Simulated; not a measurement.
# BF+ (doublet): RPA-PBE over a scan of the distance B1–F2, 6-31G

Aim: run BF+ (doublet) with these functionals over a scan of the distance B1–F2, and hold them against the top wave-function level at the same points.

Program: an electronic-structure code, Gaussian basis. Level of theory: 6-31G, all electrons in the functionals, frozen cores in the correlation of double hybrids and RPA. These are calculated values, not measurements.

To be run: RPA-PBE, at 0.956 Å; 1.070 Å; 1.212 Å; 1.308 Å; 1.494 Å; 1.688 Å; 1.910 Å; 2.222 Å; 2.728 Å; 3.298 Å; 4.182 Å.

30 further runs of the same task are left out: 8 for a known fault of the program, 14 that didn't finish, 8 set aside as unsound or not needed. Runs told in other sessions of the task aren't counted.

### 1 What is computed

The geometry derives from a PBE0/def2-TZVP stationary point (not a proven minimum). One bond is set to the value named and the two fragments are kept rigid.

2 atoms, charge 1, spin multiplicity 2.

Atoms are counted from 1 here; the program's logs count them from 0.

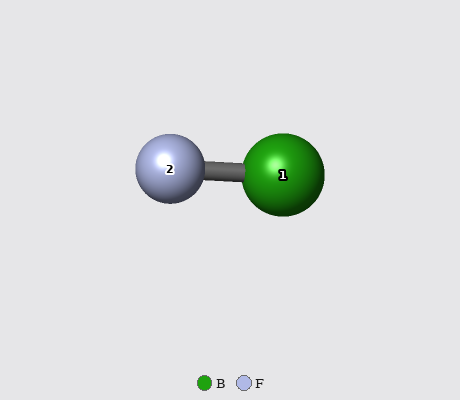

The geometry (boron green, fluorine light blue); atoms are numbered from 1 in the order of the file.

No dispersion term is added.

The geometry shown and the zero of energy belong to the point 1.212 Å. The yardstick, FCI, and other wave-function levels (R restricted, U unrestricted, valence and pair active spaces) come from earlier runs.

### 2 RPA-PBE, 0.956 Å

in.yaml

```yaml
crystal:
  periodic: [false, false, false]
  atoms:
    - {symbol: B, position_ang: [0.000000, 0.000000, 0.000000]}
    - {symbol: F, position_ang: [0.000000, 0.000000, 0.956000]}
basis:
  gaussian: {orbitals: 6-31G}
total_charge: 1
magnetization: {spin_polarized: true, initial_magnetization: 1}
hamiltonian: {xc: {name: PBE}}
correlation: {method: rpa, electrons: outside_noble_gas}
```

On the command line:

```
dft run in.yaml --threads 1 --pin off --events-out ev --progress --plain --max-ram 2393MiB
```

The log of the run:

```text
Functional definition: PBE
  name "PBE"
  cite "Perdew, Burke & Ernzerhof, Phys. Rev. Lett. 77, 3865 (1996) doi:10.1103/PhysRevLett.77.3865"
  parent pbe
  parameter kappa = 0.804
  parameter beta = 0.06672455060314922
  exchange = pbe_x(kappa = kappa, mu = beta*pi^2/3)
  correlation = pbe_c(beta = beta)
202 factors; integrals over basis functions are off by at most 8.8e-5 eV
mean field evaluation 1: about -3356.9319 eV, gradient 6.8e1 eV
mean field evaluation 2: about -3356.8710 eV, gradient 6.9e1 eV
mean field evaluation 4: about -3369.9411 eV, gradient 1.1e1 eV
mean field evaluation 8: about -3370.6353 eV, gradient 3.1e-1 eV
mean field evaluation 16: about -3370.6358 eV, gradient 1.8e-6 eV
mean field evaluation 32: about -3330.4583 eV, gradient 1.6e1 eV
a density is far from that of the atoms, so the factors are made again for it
218 factors; integrals over basis functions are off by at most 5.7e-5 eV
mean field evaluation 64: about -3323.8404 eV, gradient 2.4e1 eV
mean field -3370.63574746 eV, -123.8685790200 hartree, gradient 4.7e-7 eV, S^2 0.753164; 1 other end points of the search recorded, 0 dependent functions left out
2 core orbitals not correlated: weight in the atoms' cores, before any rotation towards them, 1.000 or more for the frozen orbitals, at most 0.000 for the correlated occupied ones
reference -3359.98418115 eV, -123.4771411780 hartree; 5, 4 occupied and 11, 12 virtual orbitals, 218 factors
Total energy: -3365.63023005 eV, -123.6846296482 hartree
```

Wall time 1.3 s (1 thread of Arm Neoverse N1, shared host).

From the report: ⟨S²⟩ of the determinant 0.753 (pure doublet: 0.75).

### 3 RPA-PBE, 1.070 Å

Edit in.yaml of step 2 so:

```diff
@@ -4,3 +4,3 @@
     - {symbol: B, position_ang: [0.000000, 0.000000, 0.000000]}
-    - {symbol: F, position_ang: [0.000000, 0.000000, 0.956000]}
+    - {symbol: F, position_ang: [0.000000, 0.000000, 1.070000]}
 basis:
```

The command is unchanged.

The log of the run:

```text
Functional definition: PBE
  name "PBE"
  cite "Perdew, Burke & Ernzerhof, Phys. Rev. Lett. 77, 3865 (1996) doi:10.1103/PhysRevLett.77.3865"
  parent pbe
  parameter kappa = 0.804
  parameter beta = 0.06672455060314922
  exchange = pbe_x(kappa = kappa, mu = beta*pi^2/3)
  correlation = pbe_c(beta = beta)
201 factors; integrals over basis functions are off by at most 9.6e-5 eV
mean field evaluation 1: about -3360.7086 eV, gradient 6.7e1 eV
mean field evaluation 2: about -3360.6575 eV, gradient 6.8e1 eV
mean field evaluation 4: about -3373.9247 eV, gradient 1.1e1 eV
mean field evaluation 8: about -3374.7027 eV, gradient 2.8e-1 eV
mean field evaluation 16: about -3374.7031 eV, gradient 6.8e-7 eV
mean field evaluation 32: about -3253.5639 eV, gradient 6.3e1 eV
mean field -3374.70309459 eV, -124.0180512702 hartree, gradient 6.8e-7 eV, S^2 0.754025; 0 other end points of the search recorded, 0 dependent functions left out
2 core orbitals not correlated: weight in the atoms' cores, before any rotation towards them, 1.000 or more for the frozen orbitals, at most 0.000 for the correlated occupied ones
reference -3363.83424449 eV, -123.6186283962 hartree; 5, 4 occupied and 11, 12 virtual orbitals, 201 factors
Total energy: -3369.85457896 eV, -123.8398716074 hartree
```

Run time: 0.66 s. Hardware: 1 thread of Arm Neoverse N1, shared host.

From the report: ⟨S²⟩ of the determinant 0.754 (pure doublet: 0.75).

### 4 RPA-PBE, 1.212 Å

Edit in.yaml of step 3 so:

```diff
@@ -4,3 +4,3 @@
     - {symbol: B, position_ang: [0.000000, 0.000000, 0.000000]}
-    - {symbol: F, position_ang: [0.000000, 0.000000, 1.070000]}
+    - {symbol: F, position_ang: [0.000000, 0.000000, 1.212300]}
 basis:
```

The command is unchanged.

The log of the run:

```text
Functional definition: PBE
  name "PBE"
  cite "Perdew, Burke & Ernzerhof, Phys. Rev. Lett. 77, 3865 (1996) doi:10.1103/PhysRevLett.77.3865"
  parent pbe
  parameter kappa = 0.804
  parameter beta = 0.06672455060314922
  exchange = pbe_x(kappa = kappa, mu = beta*pi^2/3)
  correlation = pbe_c(beta = beta)
201 factors; integrals over basis functions are off by at most 1.2e-4 eV
mean field evaluation 1: about -3361.1476 eV, gradient 6.8e1 eV
mean field evaluation 2: about -3361.1028 eV, gradient 6.8e1 eV
mean field evaluation 4: about -3375.0514 eV, gradient 1.4e1 eV
mean field evaluation 8: about -3376.3692 eV, gradient 2.3e-1 eV
mean field evaluation 16: about -3376.3695 eV, gradient 4.7e-6 eV
mean field evaluation 32: about -3260.2979 eV, gradient 6.2e1 eV
mean field -3376.36952776 eV, -124.0792915595 hartree, gradient 4.6e-6 eV, S^2 0.755405; 0 other end points of the search recorded, 0 dependent functions left out
2 core orbitals not correlated: weight in the atoms' cores, before any rotation towards them, 1.000 or more for the frozen orbitals, at most 0.000 for the correlated occupied ones
reference -3365.19330211 eV, -123.6685728425 hartree; 5, 4 occupied and 11, 12 virtual orbitals, 201 factors
Total energy: -3371.66325762 eV, -123.9063393223 hartree
```

It took 0.63 s on 1 thread of Arm Neoverse N1, shared host.

From the report: ⟨S²⟩ of the determinant 0.755 (pure doublet: 0.75).

### 5 RPA-PBE, 1.308 Å

Edit in.yaml of step 4 so:

```diff
@@ -4,3 +4,3 @@
     - {symbol: B, position_ang: [0.000000, 0.000000, 0.000000]}
-    - {symbol: F, position_ang: [0.000000, 0.000000, 1.212300]}
+    - {symbol: F, position_ang: [0.000000, 0.000000, 1.308000]}
 basis:
```

The command is unchanged.

The log of the run:

```text
Functional definition: PBE
  name "PBE"
  cite "Perdew, Burke & Ernzerhof, Phys. Rev. Lett. 77, 3865 (1996) doi:10.1103/PhysRevLett.77.3865"
  parent pbe
  parameter kappa = 0.804
  parameter beta = 0.06672455060314922
  exchange = pbe_x(kappa = kappa, mu = beta*pi^2/3)
  correlation = pbe_c(beta = beta)
201 factors; integrals over basis functions are off by at most 1.3e-4 eV
mean field evaluation 1: about -3359.9489 eV, gradient 6.9e1 eV
mean field evaluation 2: about -3359.9068 eV, gradient 7.0e1 eV
mean field evaluation 4: about -3374.4063 eV, gradient 1.7e1 eV
mean field evaluation 8: about -3376.4507 eV, gradient 3.4e-1 eV
mean field evaluation 16: about -3376.4514 eV, gradient 1.2e-6 eV
mean field evaluation 32: about -3264.1145 eV, gradient 5.9e1 eV
mean field -3376.45144943 eV, -124.0823021254 hartree, gradient 1.3e-6 eV, S^2 0.756493; 0 other end points of the search recorded, 0 dependent functions left out
2 core orbitals not correlated: weight in the atoms' cores, before any rotation towards them, 1.000 or more for the frozen orbitals, at most 0.000 for the correlated occupied ones
reference -3365.05495685 eV, -123.6634887482 hartree; 5, 4 occupied and 11, 12 virtual orbitals, 201 factors
Total energy: -3371.82216310 eV, -123.9121789909 hartree
```

Wall time 0.63 s (1 thread of Arm Neoverse N1, shared host).

From the report: ⟨S²⟩ of the determinant 0.756 (pure doublet: 0.75).

From 1.212 Å: -3.7 kcal/mol.

### 6 RPA-PBE, 1.494 Å

Edit in.yaml of step 5 so:

```diff
@@ -4,3 +4,3 @@
     - {symbol: B, position_ang: [0.000000, 0.000000, 0.000000]}
-    - {symbol: F, position_ang: [0.000000, 0.000000, 1.308000]}
+    - {symbol: F, position_ang: [0.000000, 0.000000, 1.494000]}
 basis:
```

The command is unchanged.

The log of the run:

```text
Functional definition: PBE
  name "PBE"
  cite "Perdew, Burke & Ernzerhof, Phys. Rev. Lett. 77, 3865 (1996) doi:10.1103/PhysRevLett.77.3865"
  parent pbe
  parameter kappa = 0.804
  parameter beta = 0.06672455060314922
  exchange = pbe_x(kappa = kappa, mu = beta*pi^2/3)
  correlation = pbe_c(beta = beta)
201 factors; integrals over basis functions are off by at most 1.8e-4 eV
mean field evaluation 1: about -3355.9158 eV, gradient 7.2e1 eV
mean field evaluation 2: about -3355.8779 eV, gradient 7.3e1 eV
mean field evaluation 4: about -3371.7653 eV, gradient 2.3e1 eV
mean field evaluation 8: about -3375.6468 eV, gradient 1.9e-1 eV
mean field evaluation 16: about -3375.6118 eV, gradient 4.5e-5 eV
mean field evaluation 32: about -3270.6035 eV, gradient 5.4e1 eV
mean field -3375.61184960 eV, -124.0514474010 hartree, gradient 5.9e-6 eV, S^2 0.758498; 0 other end points of the search recorded, 0 dependent functions left out
2 core orbitals not correlated: weight in the atoms' cores, before any rotation towards them, 1.000 or more for the frozen orbitals, at most 0.000 for the correlated occupied ones
reference -3363.77911639 eV, -123.6166024761 hartree; 5, 4 occupied and 11, 12 virtual orbitals, 201 factors
Total energy: -3371.11811783 eV, -123.8863058044 hartree
```

It took 0.63 s on 1 thread of Arm Neoverse N1, shared host.

From the report: ⟨S²⟩ of the determinant 0.758 (pure doublet: 0.75).

From 1.212 Å: +12.6 kcal/mol.

### 7 RPA-PBE, 1.688 Å

Edit in.yaml of step 6 so:

```diff
@@ -4,3 +4,3 @@
     - {symbol: B, position_ang: [0.000000, 0.000000, 0.000000]}
-    - {symbol: F, position_ang: [0.000000, 0.000000, 1.494000]}
+    - {symbol: F, position_ang: [0.000000, 0.000000, 1.688000]}
 basis:
```

The command is unchanged.

The log of the run:

```text
Functional definition: PBE
  name "PBE"
  cite "Perdew, Burke & Ernzerhof, Phys. Rev. Lett. 77, 3865 (1996) doi:10.1103/PhysRevLett.77.3865"
  parent pbe
  parameter kappa = 0.804
  parameter beta = 0.06672455060314922
  exchange = pbe_x(kappa = kappa, mu = beta*pi^2/3)
  correlation = pbe_c(beta = beta)
201 factors; integrals over basis functions are off by at most 2.3e-4 eV
mean field evaluation 1: about -3351.2472 eV, gradient 7.5e1 eV
mean field evaluation 2: about -3351.2077 eV, gradient 7.5e1 eV
mean field evaluation 4: about -3369.7958 eV, gradient 2.2e1 eV
mean field evaluation 8: about -3374.3392 eV, gradient 2.0e-1 eV
mean field evaluation 16: about -3374.3050 eV, gradient 5.8e-4 eV
mean field evaluation 32: about -3272.5644 eV, gradient 5.3e1 eV
mean field -3374.30500056 eV, -124.0034215845 hartree, gradient 1.1e-6 eV, S^2 0.759878; 0 other end points of the search recorded, 0 dependent functions left out
2 core orbitals not correlated: weight in the atoms' cores, before any rotation towards them, 1.000 or more for the frozen orbitals, at most 0.000 for the correlated occupied ones
reference -3362.12755854 eV, -123.5559088443 hartree; 5, 4 occupied and 11, 12 virtual orbitals, 201 factors
Total energy: -3369.98631665 eV, -123.8447128780 hartree
```

It took 0.63 s on 1 thread of Arm Neoverse N1, shared host.

From the report: ⟨S²⟩ of the determinant 0.760 (pure doublet: 0.75).

From 1.212 Å: +38.7 kcal/mol.

(Continued in part 2 of 2.)
